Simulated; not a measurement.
# Single-point calculation of Ni

Ni (8 atoms in the cell), computed with DFT PBEsol, scalar-relativistic, plane waves, PAW, spin-polarised.

The structure derives from a Materials Project entry. It belongs to a series of runs on one base structure; here: the relaxed cell repeated 8 times. Figures and captions count atoms from 1; the log counts them from 0 in places.

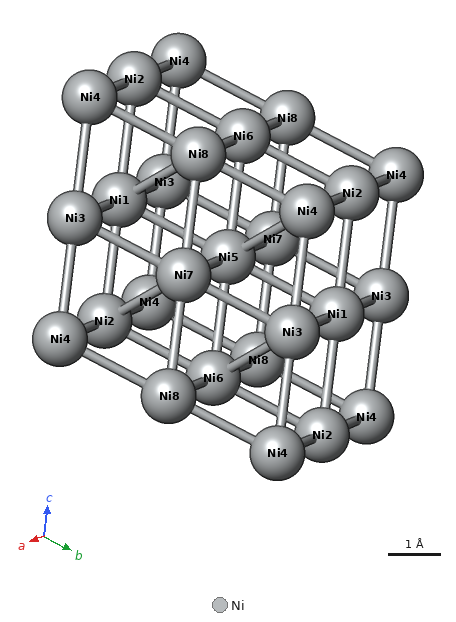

The structure (ball-and-stick view of the cell of the calculation, seen slightly off an axis; atoms are numbered from 1 in the order of the input). An atom can appear more than once, as a periodic image.

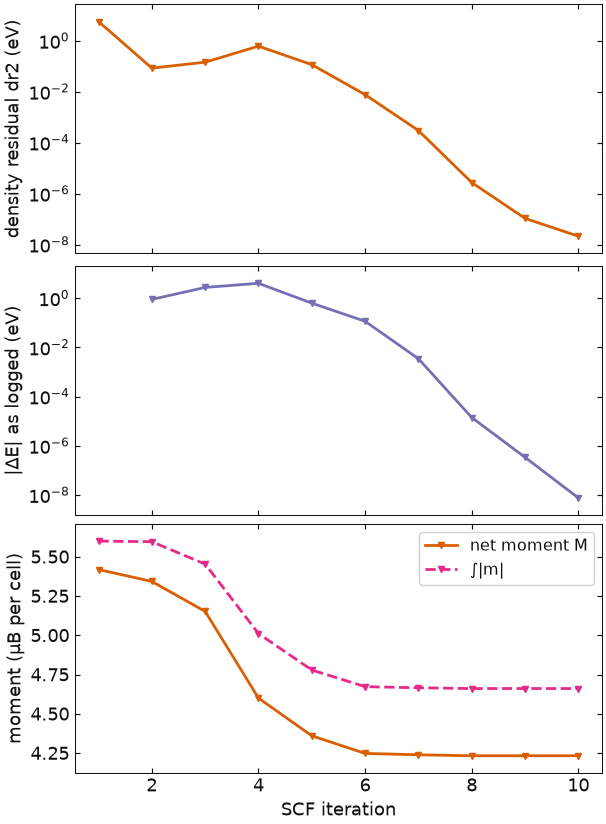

Convergence of the self-consistent field: density residual dr2, size of the energy change and magnetic moment against the SCF iteration. The residual comes down, with one marked jump up, by a factor of about 4, at step 4. The net moment goes from 5.4 to 4.2 μB per cell.

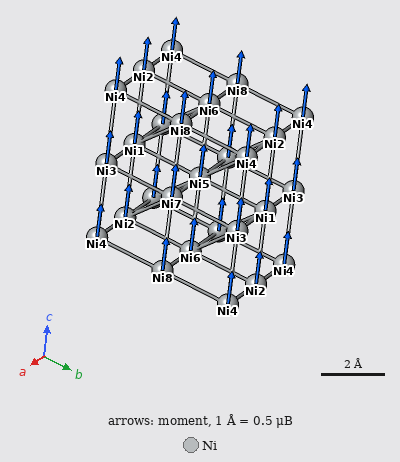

Magnetic moments of the sites as blue arrows (ball-and-stick view of the cell of the calculation, seen slightly off an axis; atoms are numbered from 1 in the order of the input); small moments hardly show. The run is collinear, so the axis drawn is arbitrary. Site moments: all 8 Ni atoms (0.55 μB). They are counted near the atoms and needn't add up to the moment of the cell.

These pictures come from the run below.

### Input file
```yaml
crystal:
  lattice:
    - [2.7550755736, -2.7550755736, -2.7550755736]
    - [2.7550755736, 2.7550755736, 2.7550755736]
    - [-2.7550755736, -2.7550755736, 2.7550755736]
  atoms:
    - { symbol: Ni, position: [0.5, 0.0, 0.5], spin: 0.6 }
    - { symbol: Ni, position: [0.5, 0.0, 0.0], spin: 0.6 }
    - { symbol: Ni, position: [0.0, 0.0, 0.5], spin: 0.6 }
    - { symbol: Ni, position: [0.0, 0.0, 0.0], spin: 0.6 }
    - { symbol: Ni, position: [0.5, 0.5, 0.5], spin: 0.6 }
    - { symbol: Ni, position: [0.5, 0.5, 0.0], spin: 0.6 }
    - { symbol: Ni, position: [0.0, 0.5, 0.5], spin: 0.6 }
    - { symbol: Ni, position: [0.0, 0.5, 0.0], spin: 0.6 }
basis:
  ecutwfc: 420
kpoints:
  mp_grid: { grid: [10, 10, 10] }
hamiltonian:
  xc: pbesol
scf:
  occupations: { method: gaussian, width: 0.15 }
output:
  forces: true
  stress: true
  eigenvalues: true
  populations: true
magnetization:
  spin_polarized: true
```

Launch command:
```bash
dft run input.yaml --threads 2 --pin off --max-ram 5120MiB --backend cpu --events-out ev --progress --plain --runs-dir out
```

### The program's output
```
Engine: dft, x86_64-unknown-linux-gnu
Pseudopotentials: kind: paw
Pseudopotential: Ni, paw, valence charge 18, recommended cutoff 420 eV (normal), Ni.paw
Functional definition: PBEsol
  exchange = pbesol_x
  correlation = pbesol_c
Crystal: 8 atoms, lattice volume = 83.649 Å³
Basis set: ecut = 420 eV, 1601 PW (Γ), exchange–correlation on 64×64×64 points (8 copies of the dense FFT grid, shifted against one another)
Bands: 90, of which v1, the nominal top of the filled ones, is band 72 counted from 1 (71 counted from 0)
Symmetry: 384 space group operations
Space group: Im-3m (ITA 229), of the structure as read, at distance tolerance 4.4e-5 Å
Magnetic group: BNS 229.140 (UNI 1642), of the structure as read, at distance tolerance 4.4e-5 Å
k-points: 47 of 1000
Non-local potential: Ni, projectors of the file, l = 0: 3, l = 1: 2, l = 2: 3, l = 3: 1
PAW form: soft (Blöchl's): semilocal exchange-correlation on the pseudo side does not see the compensation charge
PAW frozen core: Ni, regenerated for the run's functional, and the local potential with it (the file was generated under x = pbe(κ = 0.804, μ = 0.2195149727645171), c = pbe(β = 0.06672455060314922))
PAW one-centre angular grid: Ni, 590 points (default); XC on 64 Gauss nodes
Initial density: superposition of atomic densities (chi_scale 0.1, normalization cell)
Starting moments: Σ|m| = 4.8 μB on 8 of 8 sites
Initial wavefunctions: pseudopotential atomic-orbital guess
Functional: x = pbesol(κ = 0.804, μ = 0.12345679012345678), c = pbesol(β = 0.046)
SCF iter   1: F=—  HF=-46432.336758 eV  |F-HF|=—  |Δ(HF+E_count)|=         —  Δρ=7.99e-2 (↑2.76e-2 ↓7.99e-2)  dr2=5.72e0  dr2_m=5.65e-1  M=5.419 μB ∫|m|=5.600 μB  β_m=0.30  ethr=3.10e-3  ⟨swp⟩=4.7  Hψ=25084  notcnv=0  defer=197
Mixer restart at iter 1: flushing history
preconditioner: auto → Kerker (q_TF=auto, 2.987 Å⁻¹)  [metal: Δε(μ)=0.005 eV  Ē_g=8.484 eV  σ=0.150 eV  W_gap=0.02  n_scr=42 (ndim 8)  ℏωp=36.3 eV  f_vac=0.000  D(μ)=19.98/eV (n_scr^D=380)]
spin=Collinear: Kerker preconditioning applied to the charge; magnetization (m = ρ↑ − ρ↓) channel mixes plain (no charge-response kernel on spin).
SCF iter   2: F=—  HF=-46431.437448 eV  |F-HF|=—  |Δ(HF+E_count)|=   8.99e-1  Δρ=2.48e-2 (↑2.48e-2 ↓1.99e-2)  dr2=8.50e-2  dr2_m=3.08e-1  M=5.343 μB ∫|m|=5.596 μB  β_m=0.31  ethr=3.10e-3  ⟨swp⟩=2.7  Hψ=13515  notcnv=0  defer=802
SCF iter   3: F=—  HF=-46434.195015 eV  |F-HF|=—  |Δ(HF+E_count)|=    2.76e0  Δρ=2.19e-2 (↑2.19e-2 ↓8.29e-3)  dr2=1.45e-1  dr2_m=9.89e-2  M=5.152 μB ∫|m|=5.453 μB  β_m=0.59  ethr=5.90e-5  ⟨swp⟩=2.1  Hψ=15464  notcnv=0  defer=804
SCF iter   4: F=—  HF=-46438.250097 eV  |F-HF|=—  |Δ(HF+E_count)|=    4.06e0  Δρ=2.28e-2 (↑1.39e-2 ↓2.28e-2)  dr2=6.19e-1  dr2_m=2.37e-2  M=4.600 μB ∫|m|=5.011 μB  β_m=0.80  ethr=5.90e-5  ⟨swp⟩=2.1  Hψ=15647  notcnv=0  defer=753
SCF iter   5: F=—  HF=-46438.883027 eV  |F-HF|=—  |Δ(HF+E_count)|=   6.33e-1  Δρ=7.73e-3 (↑7.54e-3 ↓7.73e-3)  dr2=1.16e-1  dr2_m=7.69e-4  M=4.360 μB ∫|m|=4.779 μB  β_m=0.85  ethr=5.90e-5  ⟨swp⟩=2.1  Hψ=14855  notcnv=0  defer=738
SCF iter   6: F=—  HF=-46438.999404 eV  |F-HF|=—  |Δ(HF+E_count)|=   1.16e-1  Δρ=1.99e-3 (↑1.99e-3 ↓1.57e-3)  dr2=7.69e-3  dr2_m=7.00e-5  M=4.248 μB ∫|m|=4.673 μB  β_m=0.92  ethr=5.90e-5  ⟨swp⟩=2.0  Hψ=13510  notcnv=0  defer=776
SCF iter   7: F=—  HF=-46439.002877 eV  |F-HF|=—  |Δ(HF+E_count)|=   3.47e-3  Δρ=5.48e-4 (↑2.47e-4 ↓5.48e-4)  dr2=3.01e-4  dr2_m=2.73e-5  M=4.239 μB ∫|m|=4.666 μB  β_m=0.96  ethr=5.34e-6  ⟨swp⟩=2.0  Hψ=11799  notcnv=0  defer=801
SCF iter   8: F=—  HF=-46439.002891 eV  |F-HF|=—  |Δ(HF+E_count)|=   1.42e-5  Δρ=6.74e-5 (↑6.74e-5 ↓2.22e-5)  dr2=2.73e-6  dr2_m=6.58e-7  M=4.233 μB ∫|m|=4.661 μB  β_m=0.98  ethr=2.09e-7  ⟨swp⟩=2.0  Hψ=12381  notcnv=0  defer=806
SCF iter   9: F=—  HF=-46439.002892 eV  |F-HF|=—  |Δ(HF+E_count)|=   3.40e-7  Δρ=8.62e-6 (↑6.27e-6 ↓8.62e-6)  dr2=1.07e-7  dr2_m=1.43e-9  M=4.233 μB ∫|m|=4.661 μB  β_m=0.99  ethr=1.90e-9  ⟨swp⟩=2.1  Hψ=15529  notcnv=0  defer=805
SCF iter  10: F=-46439.002892 eV  HF=-46439.002892 eV  |F-HF|=1.72e-8  |Δ(HF+E_count)|=   7.60e-9  Δρ=3.77e-6 (↑2.92e-6 ↓3.77e-6)  dr2=2.14e-8  dr2_m=2.17e-10  M=4.233 μB ∫|m|=4.661 μB  ethr=6.94e-11  ⟨swp⟩=11.0  Hψ=49170  notcnv=0
SCF 1 converged in 10 iterations: F = -46439.002892 eV  dr2 = 2.14e-8
  greatest PAW one-centre occupation: 1.001 electrons in one spin orbital (limit 2), on the Ni atom at site 7 (counted from 0), in its partial waves of l = 1
SCF converged after 10 iterations
Magnetization: 4.2330 μB (74.1165 up, 69.8835 down)
Absolute magnetization: 4.6655 μB (∫|ρ↑−ρ↓|, with the PAW one-centre terms)
Spin contamination: 0.0335 ħ² per cell (⟨S²⟩ above its minimum at these occupations)
Per-site moments (μB) at R_I (Å): [(0.5541861422971803, 0.9842107423844781), (0.5541861422971803, 0.9842107423844781), (0.5541861422971803, 0.9842107423844781), (0.5541861422971806, 0.9842107423844784), (0.5541861422971806, 0.9842107423844784), (0.5541861422971803, 0.9842107423844781), (0.5541861422971803, 0.9842107423844781), (0.5541861422971803, 0.9842107423844781)]
Free energy (F): -46439.002892 eV
Harris-Foulkes:  -46439.002892 eV  (|F-HF|=1.72e-8)
Internal energy: -46438.850744 eV  (E = F + TS)
E sigma→0 (E₀):  -46438.926818 eV
Entropy (-TS):   -0.152148 eV (-19.018 meV/atom)
Fermi energy:    18.777050 eV
--- Per-component energies (eV) ---
  E_band       = -2158.687221
  E_kinetic    = 2266.924891
  E_local      = -26971.682876  (includes V_loc(G=0)·N_el)
  E_nonlocal   = 5094.846782
  E_hartree    = 11257.809420
  E_xc         = -677.924858
  E_vxc        = -877.428112  (∫ρ·V_xc dr)
  E_paw        = -12759.483154  (= ΣΔE_a)
  E_vpaw       = -4187.002554  (= ΣTr[D̂ρ^β])
  E_aug_tail   = 0.004619  (compensation charges beyond the density's cutoff)
  E_ewald      = -24650.923879
  E_core_change = 1.578311  (= ΣΔE_core)
  E_smearing   = -0.152148  (= −TS)
  E_closure    = 0.000000  (closes the sum)
  Σ components = -46439.002892   (vs F -46439.002892, Δ=0.00e0)
--- Forces (eV/Å), atoms counted from 1 ---
  atom   1  Ni     0.00000000     0.00000000     0.00000000
  atom   2  Ni     0.00000000     0.00000000     0.00000000
  atom   3  Ni     0.00000000     0.00000000    -0.00000000
  atom   4  Ni     0.00000000     0.00000000     0.00000000
  atom   5  Ni     0.00000000     0.00000000     0.00000000
  atom   6  Ni     0.00000000     0.00000000     0.00000000
  atom   7  Ni     0.00000000     0.00000000     0.00000000
  atom   8  Ni     0.00000000     0.00000000     0.00000000
  max |Σ_I F_I| component: 1.87e-28 eV/Å
--- Stress (GPa, compression-positive) ---
        0.248576      -0.000000      -0.000000
        0.000000       0.248576       0.000000
        0.000000       0.000000       0.248576
  P = ⅓ Tr σ = 0.2486 GPa (2.486 kbar)
--- Band table (eV; the first three rows and the last of 94) ---
  k-point 0 ↑: bands = ["-84.3582", "-84.3134", "-84.3134", "-84.3134", "-84.3134", "-84.3134", "-84.3134", "-84.2795", "-45.0029", "-45.0029", "-45.0029", "-45.0029", "-45.0029", "-45.0029", "-44.9337", "-44.9337", "-44.9337", "-44.8309", "-44.8309", "-44.8309", "-44.8309", "-44.8309", "-44.8309", "-44.7397", "-44.7397", "-44.7397", "-44.7385", "-44.7385", "-44.7385", "-44.7385", "-44.7385", "-44.7385", "9.4654", "13.8827", "13.8827", "13.8827", "13.8827", "13.8827", "13.8827", "14.3224", "14.3224", "15.3938", "15.3938", "15.3938", "15.3938", "15.3938", "15.3938", "16.3831", "16.3831", "16.3831", "17.8061", "17.8061", "17.8061", "17.8061", "17.8061", "17.8061", "17.8856", "17.8856", "18.0536", "18.0536", "18.0536", "18.0536", "18.0536", "18.0536", "18.5591", "18.5591", "18.5591", "18.7981", "18.7981", "18.7981", "18.7981", "18.7981", "18.7981", "18.8682", "18.8682", "18.8682", "18.8682", "18.8682", "18.8682", "25.5033", "25.5033", "25.5033", "25.5033", "25.5033", "25.5033", "28.6768", "28.6768", "28.6768", "34.7059", "34.7059"]
  k-point 1 ↑: bands = ["-84.3571", "-84.3145", "-84.3134", "-84.3134", "-84.3134", "-84.3134", "-84.3126", "-84.2803", "-45.0012", "-44.9992", "-44.9992", "-44.9992", "-44.9992", "-44.9965", "-44.9354", "-44.9312", "-44.9290", "-44.8335", "-44.8320", "-44.8320", "-44.8320", "-44.8320", "-44.8287", "-44.7463", "-44.7433", "-44.7420", "-44.7412", "-44.7412", "-44.7412", "-44.7412", "-44.7397", "-44.7385", "9.5723", "13.8508", "13.9262", "13.9262", "13.9262", "13.9262", "13.9489", "14.3613", "14.3637", "15.4082", "15.4082", "15.4082", "15.4082", "15.4167", "15.4523", "16.3575", "16.3815", "16.4337", "17.5676", "17.7539", "17.7722", "17.7722", "17.7722", "17.7722", "17.7840", "17.8362", "17.8362", "17.8362", "17.8362", "17.8590", "17.8876", "18.0472", "18.3915", "18.3915", "18.3915", "18.3915", "18.4480", "18.4519", "18.4796", "18.5649", "18.7276", "18.7921", "19.4380", "19.4477", "19.4477", "19.4477", "19.4477", "25.5222", "25.6947", "25.6947", "25.6947", "25.6947", "26.1607", "28.2610", "28.4214", "28.8724", "34.8968", "35.2371"]
  k-point 2 ↑: bands = ["-84.3539", "-84.3177", "-84.3134", "-84.3134", "-84.3134", "-84.3134", "-84.3101", "-84.2827", "-44.9963", "-44.9890", "-44.9890", "-44.9890", "-44.9890", "-44.9781", "-44.9403", "-44.9240", "-44.9153", "-44.8408", "-44.8352", "-44.8352", "-44.8352", "-44.8352", "-44.8223", "-44.7652", "-44.7573", "-44.7485", "-44.7483", "-44.7483", "-44.7483", "-44.7483", "-44.7396", "-44.7386", "9.8892", "13.7124", "14.0535", "14.0535", "14.0535", "14.0535", "14.1348", "14.4784", "14.4784", "15.4463", "15.4463", "15.4463", "15.4463", "15.4835", "15.6254", "16.2835", "16.3720", "16.5823", "16.8987", "17.2070", "17.2070", "17.2070", "17.2070", "17.4993", "17.6134", "17.7801", "17.7801", "17.7801", "17.7801", "17.7907", "17.8260", "17.8940", "18.0295", "18.1426", "18.2535", "18.2550", "18.2550", "18.2550", "18.2550", "18.5273", "18.5817", "18.7750", "19.9783", "19.9783", "19.9783", "19.9783", "20.3575", "25.5834", "26.2710", "26.2710", "26.2710", "26.2710", "27.2806", "27.7686", "27.8258", "29.4257", "35.2879", "35.7768"]
  k-point 46 ↓: bands = ["-83.6328", "-83.6328", "-83.6328", "-83.6328", "-83.6328", "-83.6328", "-83.6272", "-83.6272", "-44.2106", "-44.2106", "-44.2106", "-44.2106", "-44.2106", "-44.2106", "-44.2035", "-44.2035", "-44.2035", "-44.2035", "-44.2035", "-44.2035", "-44.1683", "-44.1683", "-44.1683", "-44.1683", "-44.1683", "-44.1683", "-44.1683", "-44.1683", "-44.1683", "-44.1683", "-44.1683", "-44.1683", "13.8117", "13.8117", "13.8117", "13.8117", "13.8117", "13.8117", "15.9085", "15.9085", "15.9085", "15.9085", "15.9085", "15.9085", "16.5167", "16.5167", "16.5167", "16.5167", "16.5167", "16.5167", "17.3816", "17.3816", "17.3816", "17.3816", "17.3816", "17.3816", "17.3816", "17.3816", "17.3816", "17.3816", "17.3816", "17.3816", "18.1196", "18.1196", "18.1196", "18.1196", "18.1196", "18.1196", "18.5928", "18.5928", "18.5928", "18.5928", "19.3183", "19.3183", "19.3183", "19.3183", "19.3183", "19.3183", "27.3743", "27.3743", "27.3743", "27.3743", "27.3743", "27.3743", "29.2336", "29.2336", "36.1192", "36.1192", "36.1192", "36.1192"]
--- Löwdin populations: 8 sites ---
  site symbol       q [e]    m [muB]
     0     Ni     17.7751     0.5498
     1     Ni     17.7751     0.5498
     2     Ni     17.7751     0.5498
     3     Ni     17.7751     0.5498
     4     Ni     17.7751     0.5498
     5     Ni     17.7751     0.5498
     6     Ni     17.7751     0.5498
     7     Ni     17.7751     0.5498
  spilling = 0.012496 (of n_electrons = 144.000000)
```

### File populations.tsv
```
# site	symbol	l	j	q_up	q_dn
# orbitals = lowdin
# n_electrons = 144.000000
# spilling = 0.012496
0	Ni	0_3S	-	0.997749	0.997800
0	Ni	0_4S	-	0.464712	0.470787
0	Ni	1_3P	-	2.998877	2.998785
0	Ni	2_3D	-	4.701118	4.145242
1	Ni	0_3S	-	0.997749	0.997800
1	Ni	0_4S	-	0.464712	0.470787
1	Ni	1_3P	-	2.998877	2.998785
1	Ni	2_3D	-	4.701118	4.145242
2	Ni	0_3S	-	0.997749	0.997800
2	Ni	0_4S	-	0.464712	0.470787
2	Ni	1_3P	-	2.998877	2.998785
2	Ni	2_3D	-	4.701118	4.145242
3	Ni	0_3S	-	0.997749	0.997800
3	Ni	0_4S	-	0.464712	0.470787
3	Ni	1_3P	-	2.998877	2.998785
3	Ni	2_3D	-	4.701118	4.145242
4	Ni	0_3S	-	0.997749	0.997800
4	Ni	0_4S	-	0.464712	0.470787
4	Ni	1_3P	-	2.998877	2.998785
4	Ni	2_3D	-	4.701118	4.145242
5	Ni	0_3S	-	0.997749	0.997800
5	Ni	0_4S	-	0.464712	0.470787
5	Ni	1_3P	-	2.998877	2.998785
5	Ni	2_3D	-	4.701118	4.145242
6	Ni	0_3S	-	0.997749	0.997800
6	Ni	0_4S	-	0.464712	0.470787
6	Ni	1_3P	-	2.998877	2.998785
6	Ni	2_3D	-	4.701118	4.145242
7	Ni	0_3S	-	0.997749	0.997800
7	Ni	0_4S	-	0.464712	0.470787
7	Ni	1_3P	-	2.998877	2.998785
7	Ni	2_3D	-	4.701118	4.145242
```

### Summary

| quantity | value |
| --- | --- |
| outcome | converged |
| space group (tolerance 0.01 Å) | Im-3m (229) |
| electrons treated | 144 |
| free energy | −46439.0029 eV |
| Fermi energy | 18.777 eV |
| gap on the k-point mesh | none (metallic) |
| net moment of the cell | 4.23 μB |
| integrated absolute moment | 4.67 μB |
| pressure | 0.25 GPa |
| largest force (length of the vector) | under 0.001 eV/Å |
| hardware | 2 threads of Intel Xeon @ 2.50GHz (Skylake/Cascade Lake), 32 GiB of memory available, shared host |
| wall time | 34 s (CPU time 65 s) |
| peak memory | 0.85 GiB |
